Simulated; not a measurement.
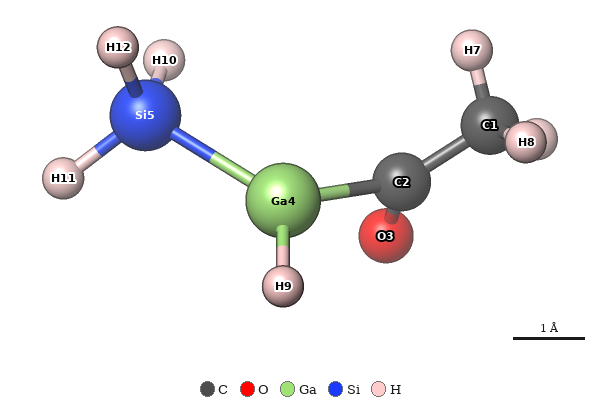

*The structure as given in the input (ball-and-stick view, seen at a tilt; atoms are numbered from 1 in the order of the input). Sticks mark near contacts.*

Run report: C₂H₇GaOSi, single-point calculation

C₂H₇GaOSi, computed with RKS LC-wPBE/def2-TZVPP.

The geometry comes from this level: PBE0-D4/def2-TZVP.

Input:
```yaml
crystal:
  periodic: [false, false, false]
  atoms:
    - {symbol: C, position_ang: [-0.551654, -0.226143, 2.329647]}
    - {symbol: C, position_ang: [-0.174768, -0.763445, 0.991919]}
    - {symbol: O, position_ang: [0.636557, -1.663713, 0.849528]}
    - {symbol: Ga, position_ang: [-0.629668, -0.439896, -0.922293]}
    - {symbol: Si, position_ang: [0.874879, 0.928568, -2.206954]}
    - {symbol: H, position_ang: [-0.014670, -0.740671, 3.129539]}
    - {symbol: H, position_ang: [-0.336893, 0.846617, 2.356978]}
    - {symbol: H, position_ang: [-1.631968, -0.332338, 2.467135]}
    - {symbol: H, position_ang: [-1.745298, -1.365705, -1.522791]}
    - {symbol: H, position_ang: [2.064438, 1.330885, -1.408353]}
    - {symbol: H, position_ang: [1.345592, 0.252042, -3.446520]}
    - {symbol: H, position_ang: [0.163454, 2.173800, -2.617825]}
basis:
  gaussian: {orbitals: def2-TZVPP}
hamiltonian: {xc: {name: LC-wPBE}}
output: {orbitals: {seedname: orbitals}}
```

Machine: 4 threads of Arm Neoverse V2, 23 GiB of memory available, shared host.

Launched with:
```bash
dft run in.yaml --threads 4 --pin off --events-out ev --progress --plain --max-ram 10444MiB
```

What the program printed:
```
Functional definition: LC-wPBE
  name "LC-wPBE"
  cite "Vydrov & Scuseria, J. Chem. Phys. 125, 234109 (2006) doi:10.1063/1.2409292"
  cite "Heyd & Scuseria, J. Chem. Phys. 120, 7274 (2004) doi:10.1063/1.1668634"
  cite "Ernzerhof & Perdew, J. Chem. Phys. 109, 3313 (1998) doi:10.1063/1.476928"
  cite "Perdew, Burke & Ernzerhof, Phys. Rev. Lett. 77, 3865 (1996) doi:10.1103/PhysRevLett.77.3865"
  parent pbe
  parameter omega = 0.4/bohr
  exchange = pbe_x_sr(omega) + exact_x_lr(omega)
  correlation = pbe_c
1580 factors; their error is unknown
505 factors; integrals over basis functions are off by at most 2.8e-5 eV
mean field evaluation 1: about -64474.4520 eV, gradient 5.5e1 eV
mean field evaluation 2: about -64472.0323 eV, gradient 7.2e1 eV
mean field evaluation 4: about -64479.9860 eV, gradient 3.9e0 eV
mean field evaluation 8: about -64480.0220 eV, gradient 9.8e-2 eV
mean field evaluation 16: about -64479.9784 eV, gradient 2.8e-4 eV
mean field -64479.97837788 eV, -2369.5954992879 hartree, gradient 3.2e-5 eV, S^2 0.000000; 0 other end points of the search recorded, 0 dependent functions left out
reference -64479.97837789 eV, -2369.5954992882 hartree; 36, 36 occupied and 245, 245 virtual orbitals, 1580 factors
Total energy: -64479.97837789 eV, -2369.5954992882 hartree
```

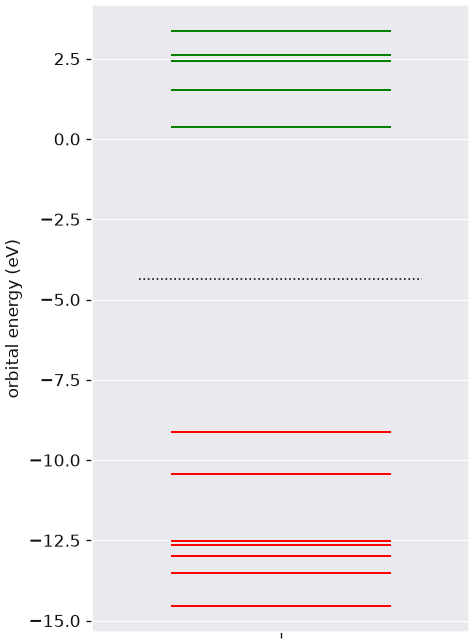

*Orbital energies near the frontier; the dotted line parts filled from empty levels, and levels within 0.02 eV of each other stand side by side.*

Highest filled −9.13 eV, lowest empty 0.38 eV, 9.51 eV apart.

Summary:

- outcome: converged
- total energy: −64479.9784 eV
- SCF solution under orbital rotations: stable
- HOMO: −9.13 eV
- LUMO: 0.38 eV
- wall time: 3.5 s (CPU time 13 s)
- peak memory: 0.61 GiB
